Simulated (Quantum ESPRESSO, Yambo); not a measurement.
# A GW chain in Yambo: BaS (Fm-3m), part 2 of 2

Wanted: ground state, empty states, screening and self-energy for BaS (Fm-3m).

Quantum ESPRESSO 7.5 and Yambo 5.3.0; PBE and many-body steps on it, plane waves. Known limits of the many-body steps: not at the basis limit; no spin-orbit coupling.

So far. Step 2 (Ground state): The gap is indirect, with the least direct gap 0.13 eV higher. Step 3 (Bands along the symmetry lines): The gap is 2.146 eV, as in the run before at this level.

## 4. Empty states on the mesh, 4×4×4 mesh, 104 bands

Level of this step: DFT, PBE, plane waves, norm-conserving pseudopotentials (Quantum ESPRESSO).

The sums over transitions need many empty states on a uniform mesh; this step solves for them.

Contents of pw.in:

```
&control
  calculation = 'nscf'
  prefix = 'x'
  outdir = 'o'
  pseudo_dir = 'pseudo'
/
&system
  ibrav = 0
  nat = 2
  ntyp = 2
  ecutwfc = 40.0
  nbnd = 104
  force_symmorphic = .true.
/
&electrons
  conv_thr = 1e-9
  electron_maxstep = 80
  diago_full_acc = .true.
  diago_thr_init = 5e-6
/
ATOMIC_SPECIES
  Ba 137.33 Ba.upf
  S 32.06 S.upf
CELL_PARAMETERS angstrom
  -0.0000000000 3.1937500000 3.1937500000
  3.1937500000 -0.0000000000 3.1937500000
  3.1937500000 3.1937500000 -0.0000000000
ATOMIC_POSITIONS crystal
  Ba 0.0000000000 0.0000000000 0.0000000000
  S 0.5000000000 0.5000000000 0.5000000000
K_POINTS automatic
  4 4 4 0 0 0
```

Command:

```sh
OMP_NUM_THREADS=1 mpirun -n 4 pw.x -nk 4 -in pw.in > pw.out
```

The log of the run:

```text
[banner, memory and clock lines left out]
Program PWSCF v.7.5 starts

     Atomic positions and unit cell read from directory:
     o/x.save/

     Message from routine setup:
     using ibrav=0 with symmetry is DISCOURAGED, use correct ibrav instead

     G-vector sticks info

     bravais-lattice index     =            0
     lattice parameter (alat)  =       8.5352  a.u.
     unit-cell volume          =     439.6725 (a.u.)^3
     number of atoms/cell      =            2
     number of atomic types    =            2
     number of electrons       =        16.00
     number of Kohn-Sham states=          104
     kinetic-energy cutoff     =      40.0000  Ry
     charge density cutoff     =     160.0000  Ry
     Exchange-correlation= PBE
                           (   1   4   3   4   0   0   0)

     celldm(1)=   8.535221  celldm(2)=   0.000000  celldm(3)=   0.000000
     celldm(4)=   0.000000  celldm(5)=   0.000000  celldm(6)=   0.000000

     crystal axes: (cart. coord. in units of alat)
               a(1) = (  -0.000000   0.707107   0.707107 )
               a(2) = (   0.707107  -0.000000   0.707107 )
               a(3) = (   0.707107   0.707107  -0.000000 )

     reciprocal axes: (cart. coord. in units 2 pi/alat)
               b(1) = ( -0.707107  0.707107  0.707107 )
               b(2) = (  0.707107 -0.707107  0.707107 )
               b(3) = (  0.707107  0.707107 -0.707107 )
     Pseudo is Norm-conserving + core correction, Zval = 10.0
     Generated using ONCVPSP code by D. R. Hamann
     Using radial grid of 1958 points,  6 beta functions with:
     Pseudo is Norm-conserving + core correction, Zval =  6.0
     Generated using ONCVPSP code by D. R. Hamann
     Using radial grid of 1146 points,  6 beta functions with:
     Ba               10.00   137.33000     Ba( 1.00)
     S                 6.00    32.06000     S ( 1.00)

     48 Sym. Ops., with inversion, found

   Cartesian axes

     site n.     atom                  positions (alat units)
         1        Ba     tau(   1) = (   0.0000000   0.0000000   0.0000000  )
         2        S      tau(   2) = (   0.7071068   0.7071068   0.7071068  )

     number of k points=     8
                       cart. coord. in units 2pi/alat
        k(    1) = (   0.0000000   0.0000000   0.0000000), wk =   0.0312500
        k(    2) = (   0.1767767   0.1767767  -0.1767767), wk =   0.2500000
        k(    3) = (  -0.3535534  -0.3535534   0.3535534), wk =   0.1250000
[...]
k(    7) = (  -0.7071068   0.0000000   0.0000000), wk =   0.0937500
        k(    8) = (  -0.7071068   0.3535534   0.0000000), wk =   0.1875000

     Dense  grid:    15065 G-vectors     FFT dimensions: (  36,  36,  36)

     The potential is recalculated from file :
     o/x.save/charge-density

     Starting wfcs are    9 randomized atomic wfcs +   95 random wfcs

     Band Structure Calculation

     End of band structure calculation

          k = 0.0000 0.0000 0.0000 (  1893 PWs)   bands (ev):

   -20.1603  -5.2015  -5.2015  -5.2015  -4.4386   5.8941   5.8941   5.8941
     9.5199   9.8002   9.8002   9.8002  10.7242  10.7242  14.4498  20.6113
    20.6113  20.6113  22.6518  22.6518  22.6518  24.3456  24.3456  25.7206
[...]
k = 0.1768 0.1768-0.1768 (  1886 PWs)   bands (ev):

[...]
k =-0.3536-0.3536 0.3536 (  1892 PWs)   bands (ev):

[...]
64.7275  64.7275  65.9795  66.4077  66.6600  66.6600  68.9609  70.4338
    71.0457  71.0457  71.6010  71.6010  73.0348  73.0348  74.0369  74.2168

          k = 0.3536 0.0000 0.0000 (  1876 PWs)   bands (ev):

     [... further k-points ...]

     highest occupied, lowest unoccupied level (ev):     5.8941    8.0404

     XML data file, pseudopotentials, collected wavefunctions
```

Wall time 5.2 s (4 MPI ranks of Intel Xeon Platinum 8259CL at 2.50GHz (Skylake/Cascade Lake), shared host); peak memory 0.28 GiB.

Numbers from this step:

```yaml
gap: 2.146 eV
k_of_the_valence_top: 0, 0, 0
k_of_the_conduction_bottom: 0, -0.5, -0.5
least_direct_gap: 2.272 eV
k_points_computed: 8
lowest_point_of_the_top_converged_band_above_the_valence_top: 65.7191 eV
```

On this mesh the gap is 2.146 eV.

## 5. Conversion and set-up

This step: Yambo 5.3.0; conversion and set-up on PBE, plane waves, norm-conserving pseudopotentials.

The states are converted to the many-body program's format and the q mesh is built.

Command:

```sh
(cd o/x.save; p2y > p2y.log; mv SAVE ../..); yambo > setup.log
```

The log of the run:

```text
 Yambo, version 5.3.0

 [02] CORE Variables Setup
 =========================

  [02.01] Unit cells
  ==================

  Cell kind             :  FCC
  Atoms in the cell     :  Ba  S
  number of Ba atoms    :  1
  number of S  atoms    :  1

  List of atomic masses
  Mass of Ba    :  137.3300
  Mass of S     :  32.06000

  List of atomic coordinates    : [cc]
  Ba1       :  0.000000  0.000000  0.000000  order 1
  S1       :  6.035313  6.035313  6.035313  order 2

  Alat factors          :  6.035313  6.035313  6.035313 [a.u.]
  Direct lattice volume :  439.6725 [a.u.]
  Direct lattice vectors:  A[ 1 ]  A[ 2 ]  A[ 3 ]
   A[ 1 ]: -0.000000  1.000000  1.000000  [iru]
  -0.000000  6.035313  6.035313  [cc]
   A[ 2 ]:  1.000000 -0.000000  1.000000  [iru]
   6.035313 -0.000000  6.035313  [cc]
   A[ 3 ]:  1.000000  1.000000 -0.000000  [iru]
   6.035313  6.035313 -0.000000  [cc]

  Recip. lattice volume :  0.564170 [a.u.]
  Recip. lattice vectors:  B[ 1 ]  B[ 2 ]  B[ 3 ]
   B[ 1 ]: -0.500000  0.500000  0.500000  [iku]
  -0.520535  0.520535  0.520535  [cc]
   B[ 2 ]:  0.500000 -0.500000  0.500000  [iku]
   0.520535 -0.520535  0.520535  [cc]
   B[ 3 ]:  0.500000  0.500000 -0.500000  [iku]
   0.520535  0.520535 -0.520535  [cc]

  [02.02] Symmetries
  ==================

  Inversion symmetry    : yes
  Spatial inversion     : yes
  Inversion index       :  25
  K-space Time-reversal : no
  Magnetic symmetries   : no
  Group table correct   : yes
  Symmetries units      :  [cc]

   [S  1]:   1.0000      0.42301E-17  0.42301E-17  0.42301E-17   1.0000     -0.42301E-17 -0.42301E-17 -0.42301E-17   1.0000
   [S  2]:  -1.0000     -0.42301E-17  0.42301E-17 -0.42301E-17  -1.0000     -0.42301E-17  0.42301E-17  0.42301E-17   1.0000
   [S  3]:  -1.0000      0.42301E-17 -0.42301E-17 -0.42301E-17   1.0000      0.42301E-17  0.42301E-17 -0.42301E-17  -1.0000
[...]
[... 36 further rows ...]
   [S 47]:  0.42301E-17   1.0000     -0.42301E-17 -0.42301E-17  0.42301E-17  -1.0000       1.0000     -0.42301E-17  0.42301E-17
   [S 48]:  0.42301E-17  -1.0000      0.42301E-17 -0.42301E-17 -0.42301E-17   1.0000       1.0000      0.42301E-17 -0.42301E-17

  [02.03] Reciprocal space
  ========================

  nG shells         :  199
  nG charge         :  15065
  nG WFs            :  2413
  nC WFs            :  1893
  G-vecs. in first 19 shells:  [ Number ]
     1    9   15   27   51   59   65   89  113
    137   169   181   229   259   283   307   331   339
    387
  ...
  Shell energy in first 19 shells:  [ mHa ]
    0.00000      406.435      541.914      1083.83      1490.26      1625.74      2167.66      2574.09      2709.57
    3251.48      3657.92      4335.31      4741.75      4877.22      5419.14      5825.57      5961.05      6502.97
    6909.40
  ...

  [02.04] K-grid lattice
  ======================

  Compatible Grid is   : 3D
[...]
BZ  K-points                                      :   64

  K/Q-points units:
  rlu = crystal or reduced units; cc = cartesian coordinates; iku = interal k-units

  K [1]          [rlu]:  0.000000  0.000000  0.000000
         WF components:  1893
  K [2]          [rlu]:  0.74313E-17  0.74313E-17  0.25000
         WF components:  1886
  K [3]          [rlu]: -0.14863E-16 -0.14863E-16 -0.50000
         WF components:  1892
  K [4]          [rlu]: -0.74488E-17  0.25000      0.25000
         WF components:  1876
  K [5]          [rlu]:  0.54615E-17  0.25000     -0.50000
         WF components:  1872
  [... 2 further k-points ...]
  K [8]          [rlu]:  0.250000 -0.500000 -0.250000
         WF components:  1888

  [02.05] Energies & Occupations
  ==============================

  [X] === General ===
  [X] Electronic Temperature                        :  0.000000  0.000000 [eV K]
  [X] Bosonic    Temperature                        :  0.000000  0.000000 [eV K]
  [X] Finite Temperature mode                       : no
  [X] El. density                                   :  0.24558E+24 [cm-3]
  [X] Fermi Level                                   :  5.894091 [eV]

  [X] === Gaps and Widths ===
  [X] Conduction Band Min                           :  2.146280 [eV]
  [X] Valence Band Max                              :  0.000000 [eV]
  [X] Filled Bands                                  :   8
  [X] Empty Bands                                   :    9  104
  [X] Direct Gap                                    :  2.272370 [eV]
  [X] Direct Gap localized at k                     :   7
  [X] Indirect Gap                                  :  2.146280 [eV]
  [X] Indirect Gap between kpts                     :   1   7
  [X] Last valence band width                       :  1.057937 [eV]
  [X] 1st conduction band width                     :  3.430145 [eV]

  E @ K [1]:  [eV]
   -26.054      -11.096      -11.096      -11.096      -10.333     -0.28380E-09 -0.95314E-10   0.0000
    3.62583   3.90611   3.90611   3.90611   4.83013   4.83013   8.55574  14.71718
  occ @ K [1]
   2.000000  2.000000  2.000000  2.000000  2.000000  2.000000  2.000000  2.000000
[...]
E @ K [2]:  [eV]
[...]
occ @ K [2]
[...]
E @ K [3]:  [eV]
[...]
occ @ K [3]
[...]
E @ K [4]:  [eV]
[...]
occ @ K [4]
[...]
E @ K [5]:  [eV]
[...]
occ @ K [5]
[...]
[... 2 further k-points ...]
  E @ K [8]:  [eV]
[...]
occ @ K [8]
   2.000000  2.000000  2.000000  2.000000  2.000000  2.000000  2.000000  2.000000
   0.000000  0.000000  0.000000  0.000000  0.000000  0.000000  0.000000  0.000000

 [03] Transferred momenta grid and indexing
 ==========================================

 IBZ Q-points                                      :   8
 BZ  Q-points                                      :   64

 K/Q-points units:
 rlu = crystal or reduced units; cc = cartesian coordinates; iku = interal k-units

 Q [1]          [rlu]:  0.000000  0.000000  0.000000
 Q [2]          [rlu]:  0.74313E-17  0.74313E-17  0.25000
 Q [3]          [rlu]: -0.14863E-16 -0.14863E-16 -0.50000
[...]
Q [7]          [rlu]:  0.14898E-16 -0.50000     -0.50000
 Q [8]          [rlu]:  0.250000 -0.500000 -0.250000

  [03.01] X indexes
  =================

   [03.01.01] Sigma indexes
   ========================

 [06] Game Over & Game summary
```

## 6. Screening and self-energy, 4×4×4 mesh, 104 bands, screening to 122.5 eV

Now the one-shot GW correction: screening in the RPA, then the self-energy of the levels asked for.

This step: G0W0 on PBE, plane waves, norm-conserving pseudopotentials.

Contents of gw1.in:

```
HF_and_locXC
gw0
dyson
ppa
em1d
rim_cut
RandQpts= 1000000
RandGvec= 1 RL
EXXRLvcs= 40 Ry
VXCRLvcs= 160 Ry
Chimod= "HARTREE"
% BndsRnXp
 1 | 104 |
%
NGsBlkXp= 9 Ry
% LongDrXp
 1 | 1 | 1 |
%
% GbndRnge
 1 | 104 |
%
DysSolver= "n"
ExtendOut
PPAPntXp= 27.21138 eV
% QPkrange
 1 | 1 | 7 | 10 |
 7 | 7 | 7 | 10 |
%
```

Command:

```sh
OMP_NUM_THREADS=1 mpirun -n 4 yambo -F gw1.in -J gw1 -C gw1 > gw1.log
```

The log of the run:

```text
 Yambo, version 5.3.0

 [02] CORE Variables Setup
 =========================

  [... cell, symmetries and grids as in the set-up ...]

  [02.05] Energies & Occupations
  ==============================

  [X] === General ===
  [X] Electronic Temperature                        :  0.000000  0.000000 [eV K]
  [X] Bosonic    Temperature                        :  0.000000  0.000000 [eV K]
  [X] Finite Temperature mode                       : no
  [X] El. density                                   :  0.24558E+24 [cm-3]
  [X] Fermi Level                                   :  5.894091 [eV]

  [X] === Gaps and Widths ===
  [X] Conduction Band Min                           :  2.146280 [eV]
  [X] Valence Band Max                              :  0.000000 [eV]
  [X] Filled Bands                                  :   8
  [X] Empty Bands                                   :    9  104
  [X] Direct Gap                                    :  2.272370 [eV]
  [X] Direct Gap localized at k                     :   7
  [X] Indirect Gap                                  :  2.146280 [eV]
  [X] Indirect Gap between kpts                     :   1   7
  [X] Last valence band width                       :  1.057937 [eV]
  [X] 1st conduction band width                     :  3.430145 [eV]

 [03] Transferred momenta grid and indexing
 ==========================================

 IBZ Q-points                                      :   8
 BZ  Q-points                                      :   64

 K/Q-points units:
 rlu = crystal or reduced units; cc = cartesian coordinates; iku = interal k-units

 Q [1]          [rlu]:  0.000000  0.000000  0.000000
 Q [2]          [rlu]:  0.74313E-17  0.74313E-17  0.25000
 Q [3]          [rlu]: -0.14863E-16 -0.14863E-16 -0.50000
 Q [4]          [rlu]: -0.74488E-17  0.25000      0.25000
 Q [5]          [rlu]: -0.10826E-16  0.25000      0.50000
 Q [6]          [rlu]: -0.14863E-16  0.25000     -0.25000
 Q [7]          [rlu]:  0.14898E-16 -0.50000     -0.50000
 Q [8]          [rlu]:  0.250000 -0.500000 -0.250000

 [04] Coloumb potential Random Integration (RIM)
 ===============================================

  [04.01] RIM initialization
  ==========================

  * Diagonal components only detected *

  8 x (sBL volume)        :  0.070521 [a.u.]
  sBZ random points       :  1000000
  Points outside the sBZ  :   7996195
  RL volume               :  0.564170 [a.u.]
  Integrated volume       :  0.564439 [a.u.]

  [04.02] RIM integrals
  =====================

  Gamma point sphere radius             :  0.074942 [a.u.]
  Points outside the sphere             :   799659
  [Int_sBZ(q=0) 1/q^2]*(Vol_sBZ)^(-1/3) =:  7.764404
                                 should be <:  7.795600

  Summary of Coulomb integrals for non-metallic bands |Q|[au] RIM/Bare

  Q [1] 0.100000E-4 0.995998 * Q [2] 0.225398 1.064319
  Q [4] 0.260268 1.063169 * Q [6] 0.368074 1.026442
  Q [5] 0.431605 1.018967 * Q [3] 0.450797 1.017314
  Q [7] 0.520535 1.014132 * Q [8] 0.581976 1.010980

 [05] Dipoles
 ============

  [05.01] Setup: observables and procedures
  =========================================

 [06] Dynamic Dielectric Matrix (PPA)
 ====================================

 [WR./gw1//ndb.pp]---------------------------------------------------------------
  Brillouin Zone Q/K grids (IBZ/BZ)                :    8   64    8   64
  RL vectors                                       :  2421 [WF]
  Coulomb cutoff potential                         : none
  Electronic Temperature                           :  0.000000 [K]
  Bosonic    Temperature                           :  0.000000 [K]
  PPA    diel. fun.  energies                      : Perdew, Burke & Ernzerhof(X)+Perdew, Burke & Ernzerhof(C)
  wavefunctions                                    : Perdew, Burke & Ernzerhof(X)+Perdew, Burke & Ernzerhof(C)
  Global Gauge                                     : length
  X matrix size                                    :  229
  X band range                                     :    1  104
  X e/h energy range                               : -1.000000 -1.000000 [eV]
  X Time ordering                                  : R
  X Hxc Kernel                                     : HARTREE
  X Drude frequency                                :  0.000000  0.000000
  X poles                                          :  100.0000 [o/o]
  RL vectors in the sum                            :  2421
  [r,Vnl] included                                 : yes
  Field direction                                  :  0.577350E-5  0.577350E-5  0.577350E-5
  BZ energy Double Grid                            : no
  BZ energy DbGd points                            : 0
  BZ Q point size factor                           : -1.000000
  X Optical Averaged directions                    : none

 [07] Local Exchange-Correlation + Non-Local Fock
 ================================================

 [VXC] Plane waves :  15065
 [EXS] Plane waves :  1917

 QP @ state[ 1 ] K range:  1  1
 QP @ state[ 1 ] b range:   7  10
 QP @ state[ 2 ] K range:   7   7
 QP @ state[ 2 ] b range:   7  10

 [xc] Functional : Perdew, Burke & Ernzerhof(X)+Perdew, Burke & Ernzerhof(C)
 [xc] LIBXC used to calculate xc functional
  PP Number of Atomic Species                      :  2
  NLCC RL compoments                               :  15065
  PP Number of Atomic Species                      :  2
  NLCC RL compoments                               :  15065

 [xc] E_xc :  -6.043476 [Ha]
      E_xc :  -12.08695 [Ry]

  Local XC kind (lXC) : Perdew, Burke & Ernzerhof(X)+Perdew, Burke & Ernzerhof(C)
  Non-Local XC kind (nlXC) : Hartree-Fock

  Corrections @ K [1] :  [eV]
 <7|nlXC|7> = -15.67072  0.50315E-17 <7|lXC|7> = -12.60175  0.75527E-15
 <8|nlXC|8> = -15.67073  0.72460E-17 <8|lXC|8> = -12.60175 -0.75527E-15
 <9|nlXC|9> = -4.017603 -0.24027E-18 <9|lXC|9> = -7.958256  0.000000
 <10|nlXC|10> = -4.534434 -0.79754E-18 <10|lXC|10> = -8.922664  0.000000

  Corrections @ K [7] :  [eV]
 <7|nlXC|7> = -15.66285  0.65314E-18 <7|lXC|7> = -12.53318  0.000000
 <8|nlXC|8> = -15.66286  0.92711E-18 <8|lXC|8> = -12.53318 -0.47204E-16
 <9|nlXC|9> = -4.202803  0.33222E-18 <9|lXC|9> = -7.957323  0.000000
 <10|nlXC|10> = -6.056586  0.78035E-18 <10|lXC|10> = -10.95390  0.000000

 [08] Dyson equation: Newton solver
 ==================================

  [08.01] G0W0 (W PPA)
  ====================

  [  GW  ] Bands range     :    1  104
  [GW/PPA] G damping       :  0.100000 [eV]

  QP @ state[ 1 ] K range:  1  1
  QP @ state[ 1 ] b range:   7  10
  QP @ state[ 2 ] K range:   7   7
  QP @ state[ 2 ] b range:   7  10

   Sc/G bands                                       :    1  104
   Sc/G damping                                     :  0.100000 ev
   Sc bands terminator                              : no
   Sx RL components                                 :  1917

   QP @ state[ 1 ] K range                          :  1  1
   QP @ state[ 1 ] b range                          :   7  10
   QP @ state[ 2 ] K range                          :   7   7
   QP @ state[ 2 ] b range                          :   7  10
   GF energies kind                                 : Perdew, Burke & Ernzerhof(X)+Perdew, Burke & Ernzerhof(C)
   GF WF`s kind                                     : Perdew, Burke & Ernzerhof(X)+Perdew, Burke & Ernzerhof(C)
   Xs energies kind                                 : Perdew, Burke & Ernzerhof(X)+Perdew, Burke & Ernzerhof(C)
   Xs WF`s kind                                     : Perdew, Burke & Ernzerhof(X)+Perdew, Burke & Ernzerhof(C)

 [11] Game Over & Game summary
```

Numbers from this step:

* G0W0 gap on the points computed: 3.480 eV
* starting gap on the mesh: 2.146 eV
* k of the valence top: 0, 0, 0
* k of the conduction bottom: 0, -0.5, -0.5
* least direct G0W0 gap on the computed points: 3.626 eV
* Z at the valence top: 0.7914
* Z at the conduction bottom: 0.8341

The gap on the mesh goes from 2.15 eV to 3.48 eV, a correction of +1.33 eV.

Limits: finite bands, cutoff and mesh; no spin-orbit coupling. v1 is the top filled band, c1 the lowest empty one. The levels before and after the correction (eV, zero at the valence-band top of each column):

|  | conduction bottom | valence top |
| --- | --- | --- |
| Kohn-Sham | 2.15 | 0.00 |
| G0W0 | 3.48 | 0.00 |

```csv
,level,energy (eV)
Kohn-Sham,Γ v2-v1,0.000
Kohn-Sham,Γ c1,3.626
Kohn-Sham,Γ c2,3.906
Kohn-Sham,(0 -0.5 -0.5) v2-v1,-0.126
Kohn-Sham,(0 -0.5 -0.5) c1,2.146
Kohn-Sham,(0 -0.5 -0.5) c2,5.968
G0W0,Γ v2-v1,0.000
G0W0,Γ c1,4.879
G0W0,Γ c2,5.483
G0W0,(0 -0.5 -0.5) v2-v1,-0.147
G0W0,(0 -0.5 -0.5) c1,3.480
G0W0,(0 -0.5 -0.5) c2,7.866
```

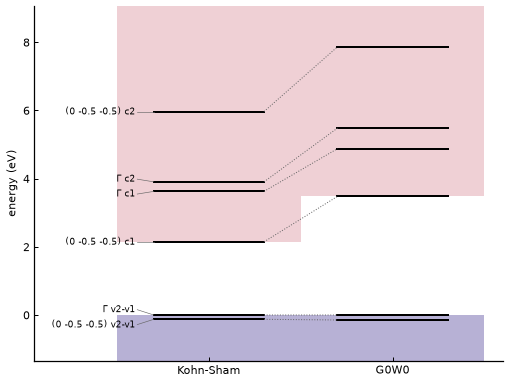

Levels before and after the correction. Shaded: valence and conduction bands.

## 7. Where the time went

Times are wall times on the hardware named with each run, good to a factor of about two.

```csv
step,time,memory (GiB)
ground state,4.2 s,0.23
bands along the symmetry lines,4 s,0.21
empty states on the mesh,5.2 s,0.28
```

## 8. Outcome

```yaml
pbe_gap: 2.15 eV, indirect
g0w0_gap_on_the_mesh: 3.48 eV
gw_settings: 4×4×4 mesh, 104 bands, screening to 122.5 eV, Godby-Needs plasmon pole
known_limits: not at the basis limit; no spin-orbit coupling
```

G0W0 moves the gap on the mesh from 2.15 eV to 3.48 eV (+1.33 eV), with Z of 0.79 and 0.83 at the edges. Only 2 of the mesh's irreducible points were corrected, so a valley elsewhere could overtake. The dearest step here is «screening and self-energy». Bands and cutoff are finite, so the gap is not at the basis limit. The miss can reach some tenths of an eV and take either sign; the mesh is an error of its own. In the G0W0 run levels were corrected at 2 k points alone, so a gap called «on the mesh» is the least over those, and an edge elsewhere would be missed. The many-body steps are scalar-relativistic: spin-orbit coupling is not in them.

[Paths, hosts, dates, memory and timing lines, banners, echoed tables and standing remarks are left out of the program output.]

[Logs are printed without paths, hosts, clocks, repeated set-up lines and the standing remarks that a program may print on its own settings, such as how far it seeks lower states.]

[Runs of the session that timed out or met a known fault of the program may be left out.]

[Hosts, paths, dates, database ids (printed as entryN), source tags and the programs' standing remarks are cut or masked in the printed files.]
